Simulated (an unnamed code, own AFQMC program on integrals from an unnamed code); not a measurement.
# N2H2 (singlet): AFQMC on the coupled-cluster ladder at scale of all distances = 1.308, cc-pVDZ, part 2 of 2

unnamed code, Gaussian basis, and an in-house AFQMC program on its integrals; all values are calculated; cc-pVDZ, frozen cores. The steps go on from the part before.

### 13 CCSDT(Q) on UHF

Contents of in.yaml:

```yaml
crystal:
  periodic: [false, false, false]
  atoms:
    - {symbol: N, position_ang: [0.000000, 0.000000, 0.683052]}
    - {symbol: N, position_ang: [0.000000, 0.000000, -0.891214]}
    - {symbol: H, position_ang: [0.000000, 1.131568, 1.446346]}
    - {symbol: H, position_ang: [0.000000, -1.131568, 1.446346]}
basis:
  gaussian: {orbitals: cc-pVDZ}
magnetization: {spin_polarized: true, initial_magnetization: 0}
correlation: {method: ccsdt_q, electrons: outside_noble_gas}
```

On the command line:

```
$ dft run in.yaml --threads 1 --pin off --events-out ev --progress --plain --max-ram 1382MiB
```

Log (excerpt; [...] marks lines left out):

```text
Functional definition: HF
  name "HF"
  cite "Fock, Z. Phys. 61, 126 (1930) doi:10.1007/BF01340294"
  parent pbe
[...]
693 factors; integrals over basis functions are off by at most 2.0e-7 eV
[...]
mean field -2987.67116306 eV, -109.7948901262 hartree, gradient 1.3e-6 eV, S^2 0.945214; 21 other end points of the search recorded, 0 dependent functions left out
determinant -2987.67116306 eV, -109.7948901262 hartree, with singles and doubles -2997.11618062 eV, -110.1419881195 hartree
determinant -2987.62296138 eV, -109.7931187473 hartree, with singles and doubles -2996.83302519 eV, -110.1315823492 hartree
determinant -2987.10576312 eV, -109.7741120617 hartree, with singles and doubles -2996.80489282 eV, -110.1305485039 hartree
determinant -2986.80750046 eV, -109.7631511110 hartree, with singles and doubles -2995.31688543 eV, -110.0758652409 hartree
[...]
determinant -2987.10576312 eV, -109.7741120617 hartree, with singles and doubles -2996.97467957 eV, -110.1367880518 hartree
determinant -2986.66485727 eV, -109.7579090706 hartree, with singles and doubles -2997.00446172 eV, -110.1378825256 hartree
determinant -2984.60430926 eV, -109.6821853277 hartree, with singles and doubles -2993.94219919 eV, -110.0253464533 hartree
2 core orbitals not correlated: weight in the atoms' cores, before any rotation towards them, 1.000 or more for the frozen orbitals, at most 0.000 for the correlated occupied ones
reference -2987.67116306 eV, -109.7948901262 hartree; 6, 6 occupied and 30, 30 virtual orbitals, 693 factors
second order -8.35873814 eV of doubles, -0.00000000 eV of singles
cycle   1  -8.60958377 eV  change   -2.5e-1 eV  update   1.4e-1
[...]
cycle  39  -10.06573613 eV  change   -1.7e-7 eV  update   1.9e-7
perturbative correction -0.09084596 eV, -0.0033385275 hartree
Total energy: -2997.82774515 eV, -110.1681376338 hartree
```

Wall time 22 s (1 thread of AMD EPYC 9R14 (Zen 4), shared host); peak memory 0.3 GiB.

From the report: ⟨S²⟩ of the determinant 0.945 (pure singlet: 0.00); correlation -10.1566 eV; T1 0.087; largest double amplitude 0.12. The determinant is far from a pure spin state, so its energy mixes those of several spin states (harmless only where they are near-degenerate, as at dissociation).

### 14 Phaseless AFQMC, CISD trial on UHF

It reads the integrals that the CCSD(T) run on this determinant wrote.

On the command line:

```
$ afqmc ham --method phaseless --trial cisd --walkers 60 --populations 1 --least-time 40 --time-step 0.005 --steps-per-block 50 --equilibration-blocks 40 --max-blocks 300 --target-error 0.00084 --factor-cut 1e-05 --start spin_pure --seed 6945 --release-times 0.24,0.51,0.99,1.62,2.4 --release-step 0.03 --release-every 4 --taylor-order 6
```

Log:

```text
orbitals 36  electrons 6 6  factors 266 of 368
reference energy -109.79488836 Eh
CCSD correlation -0.34794378 Eh in 23 cycles, weight of the determinant in the CISD state 0.7080
energy of the start -110.067621 Eh
 block  time / (1/Eh)  mean weight  energy / Eh
     1     0.250  1.0039  -110.102592
     2     0.500  1.0005  -110.133756
     3     0.750  0.9988  -110.134424
     4     1.000  1.0009  -110.144570
     5     1.250  0.9972  -110.140460
     6     1.500  1.0013  -110.156208
     7     1.750  1.0000  -110.157648
     8     2.000  1.0008  -110.144069
     9     2.250  1.0023  -110.133754
    10     2.500  0.9976  -110.138401
    17     4.250  0.9983  -110.154994
    25     6.250  0.9993  -110.169044
    33     8.250  0.9997  -110.170061
    41    10.250  1.0017  -110.185965
    49    12.250  0.9983  -110.175272
    57    14.250  1.0013  -110.156606
    65    16.250  0.9984  -110.099446
    73    18.250  1.0028  -110.152094
    81    20.250  1.0004  -110.139532
    89    22.250  1.0001  -110.152919
    97    24.250  1.0014  -110.157472
   105    26.250  1.0013  -110.148327
   113    28.250  1.0013  -110.223720
   121    30.250  0.9989  -110.164319
   129    32.250  1.0018  -110.165526
   137    34.250  1.0017  -110.176110
   145    36.250  0.9984  -110.145902
   153    38.250  0.9992  -110.148605
   161    40.250  0.9974  -110.163529
   169    42.250  0.9982  -110.167361
   177    44.250  0.9996  -110.149527
   185    46.250  1.0024  -110.155063
   193    48.250  0.9982  -110.168851
   201    50.250  0.9967  -110.150398
   209    52.250  0.9983  -110.155532
   217    54.250  0.9973  -110.130656
   225    56.250  0.9998  -110.136765
   233    58.250  1.0016  -110.151911
   241    60.250  1.0022  -110.158186
   249    62.250  0.9996  -110.149329
   257    64.250  0.9977  -110.152003
   265    66.250  0.9973  -110.166933
   273    68.250  0.9997  -110.154327
   281    70.250  1.0017  -110.181558
   289    72.250  1.0023  -110.168647
   297    74.250  0.9972  -110.171274
   305    76.250  1.0001  -110.191654
   313    78.250  1.0016  -110.164016
   321    80.250  1.0011  -110.131344
   329    82.250  0.9970  -110.170451
   337    84.250  1.0031  -110.145628
blocks merged  error / Eh  count
     1  0.001171  300
     2  0.001381  150
     4  0.001700  75
     8  0.002093  37
    16  0.002639  18
    32  0.003056  9
released: time / (1/Eh)  energy / Eh  error  mean overlap
  0.24  -110.159894  0.002706  1.0041
  0.51  -110.161763  0.002457  1.0045
  0.99  -110.159157  0.002069  1.0198
  1.62  -110.165262  0.004874  1.0339
  2.40  -110.164286  0.005849  1.0356
energy -110.160982 +/- 0.002639 Eh
```

Hardware: 1 thread of AMD EPYC 9R14 (Zen 4), shared host.

Energy -2997.6330 ± 0.0718 eV. The run doesn't count as converged. Caveats: constraint bias not in the error; error not settled; error above the target.

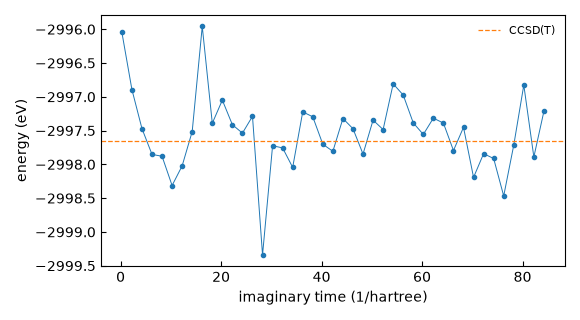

Block energies along the walk.

### 15 Phaseless AFQMC, single-determinant trial on UHF

It reads the integrals that the CCSD(T) run on this determinant wrote.

On the command line:

```
$ afqmc ham --method phaseless --trial hf --walkers 120 --populations 1 --least-time 40 --time-step 0.005 --steps-per-block 20 --equilibration-blocks 160 --max-blocks 600 --target-error 0.00252 --factor-cut 1e-05 --start spin_pure --seed 2198 --taylor-order 6
```

Log:

```text
orbitals 36  electrons 6 6  factors 266 of 368
reference energy -109.79488836 Eh
CCSD correlation -0.34794378 Eh in 23 cycles, weight of the determinant in the CISD state 0.7080
energy of the start -109.781326 Eh
 block  time / (1/Eh)  mean weight  energy / Eh
     1     0.100  0.9976  -109.870221
     2     0.200  1.0002  -109.932821
     3     0.300  1.0028  -109.987355
     4     0.400  1.0004  -110.021530
     5     0.500  1.0031  -110.049466
     6     0.600  1.0007  -110.032013
     7     0.700  1.0009  -110.056063
     8     0.800  0.9987  -110.055624
     9     0.900  0.9998  -110.069260
    10     1.000  1.0014  -110.068624
    20     2.000  0.9991  -110.133630
    39     3.900  0.9998  -110.143897
    58     5.800  1.0022  -110.174278
    77     7.700  0.9992  -110.143716
    96     9.600  1.0007  -110.113186
   115    11.500  0.9978  -110.201857
   134    13.400  0.9989  -110.128580
   153    15.300  1.0004  -110.187480
   172    17.200  1.0038  -110.136765
   191    19.100  1.0005  -110.137236
   210    21.000  0.9938  -110.123951
   229    22.900  1.0001  -110.167016
   248    24.800  0.9932  -110.167856
   267    26.700  1.0009  -110.146128
   286    28.600  0.9958  -110.109757
   305    30.500  1.0014  -110.156910
   324    32.400  1.0008  -110.127039
   343    34.300  1.0012  -110.207861
   362    36.200  0.9984  -110.145627
   381    38.100  1.0032  -110.138458
   400    40.000  0.9990  -110.126809
   419    41.900  1.0014  -110.158885
   438    43.800  0.9980  -110.224587
   457    45.700  1.0034  -110.149217
   476    47.600  0.9999  -110.131512
   495    49.500  1.0013  -110.199881
   514    51.400  1.0003  -110.185249
   533    53.300  1.0019  -110.155227
   552    55.200  0.9963  -110.183708
   571    57.100  0.9982  -110.186153
   590    59.000  1.0030  -110.187639
   609    60.900  0.9985  -110.167140
   628    62.800  0.9990  -110.136182
   647    64.700  1.0010  -110.151936
   666    66.600  1.0015  -110.123532
   685    68.500  1.0015  -110.236633
   704    70.400  0.9961  -110.177656
   723    72.300  1.0009  -110.090287
   742    74.200  0.9998  -110.133245
blocks merged  error / Eh  count
     1  0.001467  600
     2  0.001926  300
     4  0.002479  150
     8  0.003067  75
    16  0.003214  37
    32  0.003629  18
    64  0.003797  9
energy -110.148420 +/- 0.003629 Eh
```

Energy -2997.2912 ± 0.0988 eV. Caveats: constraint bias not in the error.

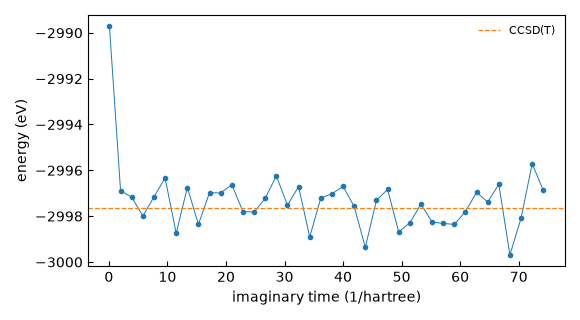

Block energies along the walk.

### 16 AFQMC on the ladder

On the RHF determinant, counted from CCSDT(Q) (a yardstick, not exact):

```
                                                             level  energy (eV)  from CCSDT(Q) (meV)  statistical error (meV)
                                                                HF   -2986.6648             +11124.1                               
                                                               MP2   -2996.1645              +1624.4                               
                                                              CCSD   -2997.0088               +780.1                               
                                                           CCSD(T)   -2997.6607               +128.3                               
                                                          CCSDT(Q)   -2997.7889                  0.0                               
Phaseless AFQMC, single-determinant trial, step 0.005, 120 walkers   -2997.7127                +76.2                    107.6
```

On the UHF determinant, counted from CCSDT(Q) (a yardstick, not exact):

```
                                                             level  energy (eV)  from CCSDT(Q) (meV)  statistical error (meV)
                                                                HF   -2987.6711             +10156.6                                  
                                                               MP2   -2996.0298              +1797.9                                  
                                                              CCSD   -2997.1391               +688.6                                  
                                                           CCSD(T)   -2997.6558               +172.0                                  
                                                          CCSDT(Q)   -2997.8277                  0.0                                  
Phaseless AFQMC, single-determinant trial, step 0.005, 120 walkers   -2997.2912               +536.6                     98.8
```

The functionals' totals stand on their own zeros and serve differences with other points: PBE -3002.328 eV; r2SCAN -3003.818 eV; PBE0 -3001.763 eV; B3LYP -3005.450 eV; wB97M-V -3003.912 eV; B2PLYP -3002.308 eV.

### 17 What came out

The summary covers parts 1 to 2.

| quantity | value |
| --- | --- |
| CCSD(T) on RHF from CCSDT(Q) | +128.3 meV |
| Phaseless AFQMC, single-determinant trial on RHF from CCSDT(Q) | +76.2 ± 107.6 meV |
| CCSD(T) on UHF from CCSDT(Q) | +172.0 meV |
| Phaseless AFQMC, single-determinant trial on UHF from CCSDT(Q) | +536.6 ± 98.8 meV |

**Reading.** Error bars are statistical and leave out the constraint, the time step and what remains of the start.
